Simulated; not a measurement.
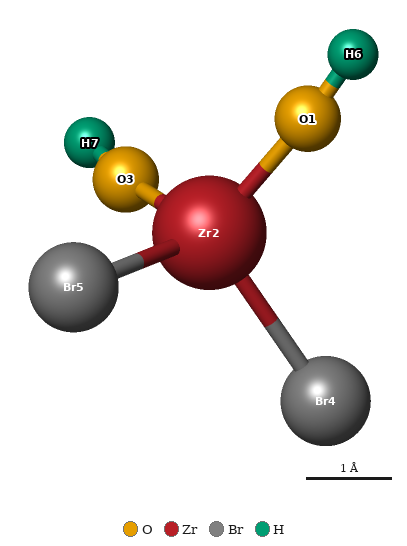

Fig. 1: The starting structure (ball-and-stick view, seen at a tilt; atoms are numbered from 1 in the order of the input). Sticks mark near contacts.

Molecular dynamics of ZrH₂Br₂O₂

The run: molecular dynamics of ZrH₂Br₂O₂. Method and program: RKS BLYP-d3bj/def2-SVP.

The geometry comes from this level: PBE0-D4/def2-TZVP. Figures and captions count atoms from 1; the log counts them from 0 in places.

Input file:
```yaml
crystal:
  periodic: [false, false, false]
  atoms:
    - {symbol: O, position_ang: [-1.183156, 0.712077, 0.988508]}
    - {symbol: Zr, position_ang: [-0.046769, 0.075478, -0.381453]}
    - {symbol: O, position_ang: [1.346113, -0.976004, 0.344947]}
    - {symbol: Br, position_ang: [-1.393545, -1.338177, -1.966603]}
    - {symbol: Br, position_ang: [0.958865, 2.041157, -1.585491]}
    - {symbol: H, position_ang: [-1.672682, 0.965329, 1.766391]}
    - {symbol: H, position_ang: [1.991184, -1.479870, 0.833691]}
basis:
  gaussian: {orbitals: def2-SVP}
hamiltonian: {xc: {name: BLYP}, dispersion: d3bj}
md: {timestep: 0.5 fs, n_steps: 20, ensemble: nvt_langevin, temperature: 1500, initial_velocities: maxwell_boltzmann, friction: 0.01, seed: 245}
```

Hardware: 4 threads of Arm Neoverse V2, 23 GiB of memory available, shared host.

Run as:
```bash
dft run in.yaml --threads 4 --pin off --events-out ev --progress --plain --max-ram 11315MiB
```

Output:
```
Functional definition: BLYP
  name "BLYP"
  cite "Becke, Phys. Rev. A 38, 3098 (1988) doi:10.1103/PhysRevA.38.3098"
  cite "Lee, Yang & Parr, Phys. Rev. B 37, 785 (1988) doi:10.1103/PhysRevB.37.785"
  parameter beta = 0.0042
  parameter a = 0.04918
  parameter b = 0.132
  parameter c = 0.2533
  parameter d = 0.349
  exchange = b88_x(beta = beta)
  correlation = lyp_c(a = a, b = b, c = c, d = d)
1370 factors; their error is unknown
mean field evaluation 1: about -145473.9875 eV, gradient 8.8e1 eV
mean field evaluation 2: about -145257.2079 eV, gradient 2.9e2 eV
mean field evaluation 4: about -145483.0048 eV, gradient 4.0e1 eV
mean field evaluation 8: about -145487.6200 eV, gradient 1.3e-1 eV
mean field evaluation 16: about -145487.5009 eV, gradient 4.5e-4 eV
mean field -145487.50088974 eV, -5346.5670427280 hartree, gradient 2.8e-5 eV, S^2 0.000000; 0 other end points of the search recorded, 0 dependent functions left out
the calculation of the forces begins
reference -145487.50132928 eV, -5346.5670588807 hartree; 50, 50 occupied and 83, 83 virtual orbitals, 1370 factors
md step     0: t =     0.00 fs  T =  1285.7 K  F+E_penalty+E_count = -145487.94169376 eV  E_kin = 1.163340 eV  (31 SCF iters)
these checks for a lower state are left out or cut short: starts, cluster_reference, orbital_swaps, neighbouring_geometries, increment
1370 factors; their error is unknown
mean field -145487.50841472 eV, -5346.5673192659 hartree, gradient 1.6e-5 eV, S^2 0.000000; 0 other end points of the search recorded, 0 dependent functions left out
[... from here on the field's lines of each further geometry are left out, up to the last ...]
md step     1: t =     0.50 fs  T =  1356.1 K  F+E_penalty+E_count = -145487.94869286 eV  E_kin = 1.227015 eV  (31 SCF iters, 3 dispersion substeps)
md step     2: t =     1.00 fs  T =  1340.3 K  F+E_penalty+E_count = -145487.93315714 eV  E_kin = 1.212769 eV  (32 SCF iters, 3 dispersion substeps)
md step     3: t =     1.50 fs  T =  1431.6 K  F+E_penalty+E_count = -145487.90311849 eV  E_kin = 1.295351 eV  (32 SCF iters, 3 dispersion substeps)
md step     4: t =     2.00 fs  T =  1535.1 K  F+E_penalty+E_count = -145487.87095607 eV  E_kin = 1.388949 eV  (32 SCF iters, 3 dispersion substeps)
md step     5: t =     2.50 fs  T =  1612.9 K  F+E_penalty+E_count = -145487.84996666 eV  E_kin = 1.459407 eV  (32 SCF iters, 3 dispersion substeps)
md step     6: t =     3.00 fs  T =  1675.7 K  F+E_penalty+E_count = -145487.83947184 eV  E_kin = 1.516195 eV  (32 SCF iters, 3 dispersion substeps)
md step     7: t =     3.50 fs  T =  1802.6 K  F+E_penalty+E_count = -145487.84152476 eV  E_kin = 1.630988 eV  (32 SCF iters, 3 dispersion substeps)
md step     8: t =     4.00 fs  T =  1847.3 K  F+E_penalty+E_count = -145487.85425796 eV  E_kin = 1.671512 eV  (32 SCF iters, 3 dispersion substeps)
md step     9: t =     4.50 fs  T =  1703.2 K  F+E_penalty+E_count = -145487.86585143 eV  E_kin = 1.541118 eV  (32 SCF iters, 3 dispersion substeps)
md step    10: t =     5.00 fs  T =  1709.9 K  F+E_penalty+E_count = -145487.86842638 eV  E_kin = 1.547151 eV  (31 SCF iters, 3 dispersion substeps)
md step    11: t =     5.50 fs  T =  1820.2 K  F+E_penalty+E_count = -145487.85507620 eV  E_kin = 1.646928 eV  (32 SCF iters, 3 dispersion substeps)
md step    12: t =     6.00 fs  T =  1840.9 K  F+E_penalty+E_count = -145487.83347397 eV  E_kin = 1.665692 eV  (32 SCF iters, 3 dispersion substeps)
md step    13: t =     6.50 fs  T =  1891.9 K  F+E_penalty+E_count = -145487.81086604 eV  E_kin = 1.711795 eV  (33 SCF iters, 3 dispersion substeps)
md step    14: t =     7.00 fs  T =  1828.3 K  F+E_penalty+E_count = -145487.79414311 eV  E_kin = 1.654294 eV  (31 SCF iters, 3 dispersion substeps)
md step    15: t =     7.50 fs  T =  1873.8 K  F+E_penalty+E_count = -145487.79280389 eV  E_kin = 1.695475 eV  (32 SCF iters, 3 dispersion substeps)
md step    16: t =     8.00 fs  T =  1897.6 K  F+E_penalty+E_count = -145487.80299026 eV  E_kin = 1.716959 eV  (33 SCF iters, 3 dispersion substeps)
md step    17: t =     8.50 fs  T =  1845.0 K  F+E_penalty+E_count = -145487.81342967 eV  E_kin = 1.669393 eV  (33 SCF iters, 3 dispersion substeps)
md step    18: t =     9.00 fs  T =  1740.9 K  F+E_penalty+E_count = -145487.81887269 eV  E_kin = 1.575238 eV  (32 SCF iters, 3 dispersion substeps)
md step    19: t =     9.50 fs  T =  1718.0 K  F+E_penalty+E_count = -145487.81832719 eV  E_kin = 1.554439 eV  (31 SCF iters, 3 dispersion substeps)
the calculation of the forces begins
reference -145487.38194031 eV, -5346.5626714170 hartree; 50, 50 occupied and 83, 83 virtual orbitals, 1370 factors
1370 factors; their error is unknown
mean field evaluation 192: about -145487.4972 eV, gradient 1.8e-1 eV
mean field -145487.38149986 eV, -5346.5626552307 hartree, gradient 1.6e-5 eV, S^2 0.000000; 1 other end points of the search recorded, 0 dependent functions left out
the calculation of the forces begins
reference -145487.38194031 eV, -5346.5626714171 hartree; 50, 50 occupied and 83, 83 virtual orbitals, 1370 factors
md step    20: t =    10.00 fs  T =  1625.7 K  F+E_penalty+E_count = -145487.81244272 eV  E_kin = 1.470931 eV  (30 SCF iters, 3 dispersion substeps)
```

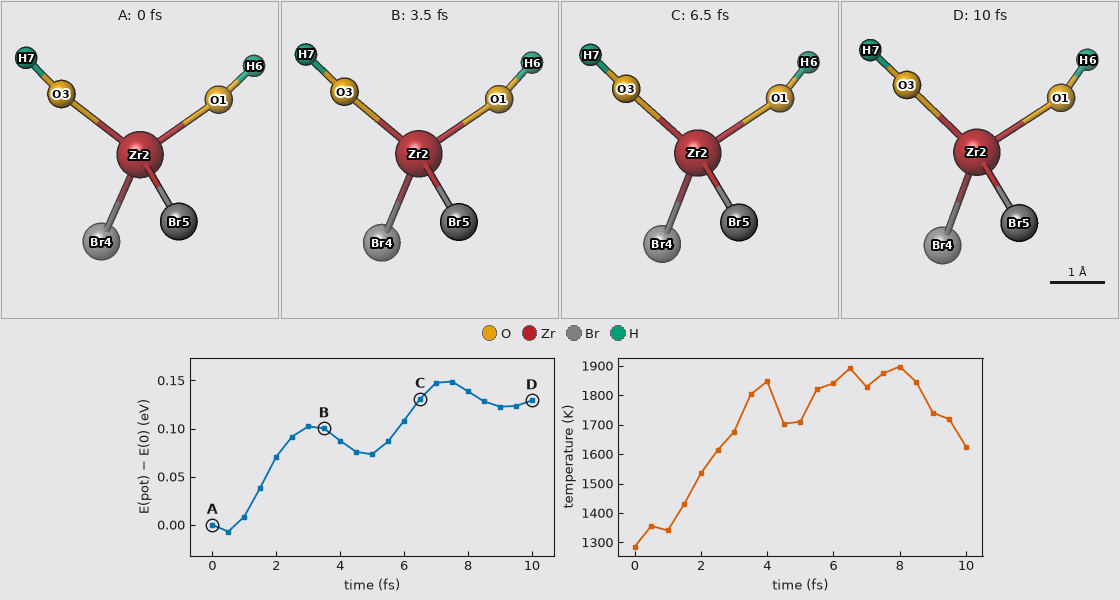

Fig. 2: Frames of the molecular dynamics (ball-and-stick, seen at a tilt) above the curves, on which the letters mark them. The trajectory kept here has 21 frames over 10 fs. The temperature starts at 1286 K, ranges from 1286 to 1898 K and averages 1799 K over the second half. The potential energy ends 0.129 eV above its first value. After an unweighted best fit of the last frame on the first, the root-mean-square displacement is 0.12 Å.

```
Total energy: -145487.81288317 eV, -5346.5785082750 hartree
Atom 0 at    -1.266991     0.705677     1.002859 Å, force     0.196056    -0.459839    -0.141452 eV/Å
Atom 1 at    -0.001454     0.032075    -0.353732 Å, force    -2.808166     1.339400    -0.287179 eV/Å
Atom 2 at     1.339046    -0.866184     0.558721 Å, force     1.488188    -1.090623     0.713841 eV/Å
Atom 3 at    -1.394840    -1.367721    -2.063575 Å, force     0.445705     0.198682     0.440846 eV/Å
Atom 4 at     0.901209     2.061417    -1.583542 Å, force     0.114445    -0.018119     0.005665 eV/Å
Atom 5 at    -1.819376     0.688874     1.823996 Å, force     0.569886     0.026642    -0.756692 eV/Å
Atom 6 at     2.052031    -1.327644     1.027857 Å, force    -0.006114     0.003856     0.024971 eV/Å
Dipole moment:     0.282910    -0.304570     0.849480 e Å
```

Trajectory as extended XYZ (Å, eV, eV/Å), 21 frames, from step=0 to step=20:
```
7
Properties=species:S:1:pos:R:3:forces:R:3 step=0 time_fs=0.0 energy=-145487.94169 temperature=1285.7
O    -1.1832    0.7121    0.9885   -0.0793   0.0608  -0.0510
Zr   -0.0468    0.0755   -0.3815   -0.0645   0.1043  -0.5274
O     1.3461   -0.9760    0.3449    0.0620  -0.0335  -0.0868
Br   -1.3935   -1.3382   -1.9666   -0.2173  -0.2275  -0.2571
Br    0.9589    2.0412   -1.5855    0.1619   0.3172  -0.1957
H    -1.6727    0.9653    1.7664   -0.4477   0.2339   0.6905
H     1.9912   -1.4799    0.8337    0.5849  -0.4552   0.4275
7
Properties=species:S:1:pos:R:3:forces:R:3 step=1 time_fs=0.5 energy=-145487.94869 temperature=1356.1
O    -1.1855    0.7109    0.9882   -0.2427   0.1451   0.2108
Zr   -0.0441    0.0743   -0.3800   -0.2842   0.2240  -0.5962
O     1.3419   -0.9683    0.3536    0.9505  -0.7240   0.5392
Br   -1.3937   -1.3390   -1.9704   -0.1843  -0.2076  -0.2251
Br    0.9570    2.0424   -1.5855    0.1661   0.3122  -0.1920
H    -1.6820    0.9549    1.7728   -0.2555   0.1319   0.3892
H     2.0026   -1.4824    0.8514   -0.1499   0.1185  -0.1259
7
Properties=species:S:1:pos:R:3:forces:R:3 step=2 time_fs=1.0 energy=-145487.93316 temperature=1340.3
O    -1.1882    0.7099    0.9877   -0.4105   0.2207   0.4776
Zr   -0.0414    0.0729   -0.3787   -0.5056   0.3453  -0.6559
O     1.3379   -0.9609    0.3624    1.6910  -1.2904   1.0476
Br   -1.3940   -1.3398   -1.9742   -0.1516  -0.1885  -0.1940
Br    0.9550    2.0437   -1.5853    0.1698   0.3060  -0.1879
H    -1.6926    0.9427    1.7796   -0.0522   0.0346   0.0746
H     2.0150   -1.4828    0.8673   -0.7410   0.5723  -0.5621
7
Properties=species:S:1:pos:R:3:forces:R:3 step=3 time_fs=1.5 energy=-145487.90312 temperature=1431.6
O    -1.1911    0.7091    0.9879   -0.5739   0.2815   0.7391
Zr   -0.0387    0.0712   -0.3774   -0.7473   0.4818  -0.7054
O     1.3342   -0.9535    0.3711    2.2964  -1.7416   1.4436
Br   -1.3942   -1.3407   -1.9781   -0.1185  -0.1696  -0.1627
Br    0.9529    2.0451   -1.5852    0.1725   0.2968  -0.1824
H    -1.7032    0.9306    1.7878    0.1614  -0.0560  -0.2516
H     2.0272   -1.4814    0.8799   -1.1906   0.9071  -0.8807
7
Properties=species:S:1:pos:R:3:forces:R:3 step=4 time_fs=2.0 energy=-145487.87096 temperature=1535.1
O    -1.1943    0.7081    0.9883   -0.6933   0.3119   0.9364
Zr   -0.0356    0.0694   -0.3760   -1.0019   0.6254  -0.7540
O     1.3311   -0.9458    0.3798    2.7368  -2.0580   1.7109
Br   -1.3943   -1.3418   -1.9822   -0.0839  -0.1498  -0.1296
Br    0.9504    2.0466   -1.5851    0.1744   0.2854  -0.1756
H    -1.7123    0.9172    1.7963    0.3395  -0.1206  -0.5220
H     2.0370   -1.4766    0.8893   -1.4716   1.1057  -1.0661
7
Properties=species:S:1:pos:R:3:forces:R:3 step=5 time_fs=2.5 energy=-145487.84997 temperature=1612.9
O    -1.1982    0.7073    0.9891   -0.7258   0.2948   1.0047
Zr   -0.0327    0.0674   -0.3746   -1.2614   0.7719  -0.7932
O     1.3285   -0.9381    0.3889    2.9951  -2.2379   1.8483
Br   -1.3946   -1.3430   -1.9863   -0.0474  -0.1290  -0.0947
Br    0.9476    2.0482   -1.5850    0.1749   0.2711  -0.1672
H    -1.7199    0.9003    1.8036    0.4417  -0.1441  -0.6754
H     2.0420   -1.4692    0.8957   -1.5770   1.1732  -1.1225
7
Properties=species:S:1:pos:R:3:forces:R:3 step=6 time_fs=3.0 energy=-145487.83947 temperature=1675.7
O    -1.2021    0.7067    0.9900   -0.7279   0.2576   1.0276
Zr   -0.0297    0.0653   -0.3733   -1.5175   0.9137  -0.8276
O     1.3262   -0.9306    0.3985    3.1184  -2.3206   1.8936
Br   -1.3952   -1.3442   -1.9907   -0.0099  -0.1073  -0.0584
Br    0.9447    2.0497   -1.5851    0.1753   0.2562  -0.1584
H    -1.7272    0.8812    1.8101    0.5177  -0.1498  -0.7876
H     2.0429   -1.4606    0.8998   -1.5561   1.1503  -1.0892
7
Properties=species:S:1:pos:R:3:forces:R:3 step=7 time_fs=3.5 energy=-145487.84152 temperature=1802.6
O    -1.2059    0.7061    0.9910   -0.6675   0.1978   0.9543
Zr   -0.0266    0.0631   -0.3719   -1.7644   1.0461  -0.8664
O     1.3242   -0.9236    0.4085    3.0958  -2.2971   1.8465
Br   -1.3958   -1.3454   -1.9954    0.0289  -0.0842  -0.0197
Br    0.9415    2.0510   -1.5854    0.1756   0.2406  -0.1490
H    -1.7327    0.8620    1.8141    0.5293  -0.1318  -0.8001
H     2.0395   -1.4497    0.9027   -1.3977   1.0286  -0.9656
7
Properties=species:S:1:pos:R:3:forces:R:3 step=8 time_fs=4.0 energy=-145487.85426 temperature=1847.3
O    -1.2101    0.7056    0.9925   -0.4717   0.1014   0.6736
Zr   -0.0237    0.0608   -0.3705   -1.9996   1.1664  -0.8907
O     1.3229   -0.9167    0.4190    2.9196  -2.1626   1.7057
Br   -1.3964   -1.3466   -2.0003    0.0689  -0.0596   0.0209
Br    0.9381    2.0521   -1.5857    0.1750   0.2240  -0.1389
H    -1.7362    0.8438    1.8131    0.4133  -0.0811  -0.6133
H     2.0325   -1.4365    0.9057   -1.1055   0.8115  -0.7573
7
Properties=species:S:1:pos:R:3:forces:R:3 step=9 time_fs=4.5 energy=-145487.86585 temperature=1703.2
O    -1.2149    0.7054    0.9945   -0.2057  -0.0068   0.2866
Zr   -0.0211    0.0585   -0.3691   -2.2153   1.2729  -0.8847
O     1.3221   -0.9106    0.4297    2.6082  -1.9315   1.4801
Br   -1.3971   -1.3479   -2.0051    0.1077  -0.0355   0.0602
Br    0.9348    2.0530   -1.5856    0.1736   0.2063  -0.1287
H    -1.7408    0.8265    1.8095    0.2388  -0.0249  -0.3337
H     2.0237   -1.4227    0.9082   -0.7072   0.5196  -0.4799
7
Properties=species:S:1:pos:R:3:forces:R:3 step=10 time_fs=5.0 energy=-145487.86843 temperature=1709.9
O    -1.2198    0.7055    0.9966    0.1053  -0.1131  -0.1646
Zr   -0.0188    0.0560   -0.3678   -2.4069   1.3704  -0.8681
O     1.3219   -0.9048    0.4403    2.1323  -1.5834   1.1489
Br   -1.3979   -1.3492   -2.0100    0.1443  -0.0130   0.0978
Br    0.9318    2.0539   -1.5854    0.1699   0.1851  -0.1166
H    -1.7450    0.8109    1.8042    0.0200   0.0285   0.0103
H     2.0131   -1.4080    0.9092   -0.1649   0.1256  -0.1077
7
Properties=species:S:1:pos:R:3:forces:R:3 step=11 time_fs=5.5 energy=-145487.85508 temperature=1820.2
O    -1.2247    0.7056    0.9981    0.3689  -0.1951  -0.5404
Zr   -0.0167    0.0533   -0.3665   -2.5729   1.4549  -0.8549
O     1.3223   -0.8988    0.4511    1.5909  -1.1891   0.7793
Br   -1.3984   -1.3504   -2.0150    0.1795   0.0082   0.1345
Br    0.9288    2.0547   -1.5852    0.1648   0.1622  -0.1034
H    -1.7500    0.7957    1.7999   -0.1597   0.0619   0.2892
H     2.0039   -1.3921    0.9112    0.4284  -0.3029   0.2956
7
Properties=species:S:1:pos:R:3:forces:R:3 step=12 time_fs=6.0 energy=-145487.83347 temperature=1840.9
O    -1.2296    0.7056    0.9995    0.5612  -0.2528  -0.8065
Zr   -0.0148    0.0506   -0.3651   -2.7069   1.5179  -0.8349
O     1.3232   -0.8931    0.4622    1.1249  -0.8549   0.4653
Br   -1.3985   -1.3520   -2.0204    0.2134   0.0294   0.1709
Br    0.9258    2.0555   -1.5851    0.1587   0.1385  -0.0893
H    -1.7562    0.7805    1.7974   -0.2738   0.0746   0.4649
H     1.9987   -1.3764    0.9168    0.9225  -0.6528   0.6296
7
Properties=species:S:1:pos:R:3:forces:R:3 step=13 time_fs=6.5 energy=-145487.81087 temperature=1891.9
O    -1.2348    0.7056    1.0007    0.7515  -0.3014  -1.0687
Zr   -0.0130    0.0479   -0.3636   -2.8016   1.5534  -0.7997
O     1.3242   -0.8885    0.4737    0.7302  -0.5797   0.2011
Br   -1.3983   -1.3539   -2.0259    0.2463   0.0513   0.2075
Br    0.9227    2.0563   -1.5851    0.1521   0.1144  -0.0747
H    -1.7616    0.7652    1.7952   -0.3893   0.0806   0.6409
H     1.9957   -1.3622    0.9261    1.3109  -0.9187   0.8936
7
Properties=species:S:1:pos:R:3:forces:R:3 step=14 time_fs=7.0 energy=-145487.79414 temperature=1828.3
O    -1.2400    0.7057    1.0018    0.8940  -0.3350  -1.2612
Zr   -0.0114    0.0456   -0.3620   -2.8680   1.5650  -0.7569
O     1.3254   -0.8843    0.4855    0.4812  -0.4102   0.0369
Br   -1.3979   -1.3557   -2.0315    0.2790   0.0744   0.2449
Br    0.9195    2.0570   -1.5849    0.1465   0.0936  -0.0617
H    -1.7671    0.7503    1.7943   -0.4637   0.0759   0.7550
H     1.9952   -1.3524    0.9363    1.5310  -1.0637   1.0432
7
Properties=species:S:1:pos:R:3:forces:R:3 step=15 time_fs=7.5 energy=-145487.79280 temperature=1873.8
O    -1.2451    0.7057    1.0025    0.9455  -0.3554  -1.3197
Zr   -0.0098    0.0434   -0.3601   -2.9210   1.5638  -0.7159
O     1.3266   -0.8800    0.4973    0.5339  -0.4507   0.0788
Br   -1.3976   -1.3577   -2.0372    0.3116   0.0981   0.2826
Br    0.9162    2.0575   -1.5847    0.1419   0.0752  -0.0501
H    -1.7737    0.7379    1.7950   -0.4541   0.0629   0.7435
H     2.0002   -1.3473    0.9475    1.4422  -0.9939   0.9807
7
Properties=species:S:1:pos:R:3:forces:R:3 step=16 time_fs=8.0 energy=-145487.80299 temperature=1897.6
O    -1.2502    0.7058    1.0028    0.8827  -0.3699  -1.2081
Zr   -0.0081    0.0411   -0.3585   -2.9470   1.5421  -0.6565
O     1.3284   -0.8765    0.5093    0.7556  -0.6092   0.2320
Br   -1.3974   -1.3599   -2.0427    0.3435   0.1217   0.3194
Br    0.9130    2.0581   -1.5846    0.1373   0.0568  -0.0387
H    -1.7816    0.7275    1.7985   -0.3301   0.0454   0.5624
H     2.0100   -1.3425    0.9620    1.1581  -0.7869   0.7896
7
Properties=species:S:1:pos:R:3:forces:R:3 step=17 time_fs=8.5 energy=-145487.81343 temperature=1845.0
O    -1.2549    0.7060    1.0028    0.7315  -0.3847  -0.9670
Zr   -0.0062    0.0389   -0.3570   -2.9464   1.5046  -0.5793
O     1.3307   -0.8733    0.5217    0.9912  -0.7718   0.3907
Br   -1.3970   -1.3622   -2.0480    0.3731   0.1438   0.3536
Br    0.9099    2.0588   -1.5844    0.1327   0.0392  -0.0282
H    -1.7915    0.7178    1.8038   -0.1198   0.0297   0.2528
H     2.0212   -1.3378    0.9780    0.8377  -0.5607   0.5773
7
Properties=species:S:1:pos:R:3:forces:R:3 step=18 time_fs=9.0 energy=-145487.81887 temperature=1740.9
O    -1.2589    0.7059    1.0029    0.5397  -0.4029  -0.6716
Zr   -0.0044    0.0365   -0.3557   -2.9279   1.4637  -0.4983
O     1.3330   -0.8704    0.5341    1.2437  -0.9398   0.5570
Br   -1.3962   -1.3642   -2.0532    0.3990   0.1629   0.3843
Br    0.9070    2.0596   -1.5841    0.1275   0.0208  -0.0172
H    -1.8021    0.7081    1.8098    0.1247   0.0209  -0.1054
H     2.0326   -1.3341    0.9947    0.4933  -0.3256   0.3513
7
Properties=species:S:1:pos:R:3:forces:R:3 step=19 time_fs=9.5 energy=-145487.81833 temperature=1718.0
O    -1.2629    0.7057    1.0028    0.3594  -0.4279  -0.3956
Zr   -0.0028    0.0342   -0.3547   -2.8776   1.4069  -0.3991
O     1.3357   -0.8681    0.5465    1.4040  -1.0412   0.6608
Br   -1.3955   -1.3660   -2.0584    0.4227   0.1807   0.4127
Br    0.9041    2.0604   -1.5838    0.1212   0.0014  -0.0058
H    -1.8116    0.6983    1.8164    0.3558   0.0203  -0.4423
H     2.0430   -1.3303    1.0117    0.2146  -0.1402   0.1694
7
Properties=species:S:1:pos:R:3:forces:R:3 step=20 time_fs=10.0 energy=-145487.81244 temperature=1625.7
O    -1.2670    0.7057    1.0029    0.1961  -0.4598  -0.1415
Zr   -0.0015    0.0321   -0.3537   -2.8082   1.3394  -0.2872
O     1.3390   -0.8662    0.5587    1.4882  -1.0906   0.7138
Br   -1.3948   -1.3677   -2.0636    0.4457   0.1987   0.4408
Br    0.9012    2.0614   -1.5835    0.1144  -0.0181   0.0057
H    -1.8194    0.6889    1.8240    0.5699   0.0266  -0.7567
H     2.0520   -1.3276    1.0279   -0.0061   0.0039   0.0250
```

Summary:

| quantity | value |
| --- | --- |
| outcome | finished |
| mean temperature over the second half | 1799 K |
| trajectory | 20 steps, 10 fs |
| ensemble | nvt_langevin |
| temperature in the input | 1500 K |
| time step | 0.5 fs |
| potential energy (last step) | −145487.8129 eV |
| mean-field energy (last step) | −145487.3819 eV |
| dispersion energy (last step) | −0.4309 eV |
| SCF solution under orbital rotations (last step) | stable |
| largest force (length of the vector) (last step) | 3.124 eV/Å |
| dipole moment (last step) | 4.54 D |
| wall time | 36 s (CPU time 2.3 min) |
| peak memory | 0.21 GiB |

Remarks:

So short a trajectory is not equilibrated. The logged temperature at the start can lie below the typed one, since it is counted over all degrees of freedom.
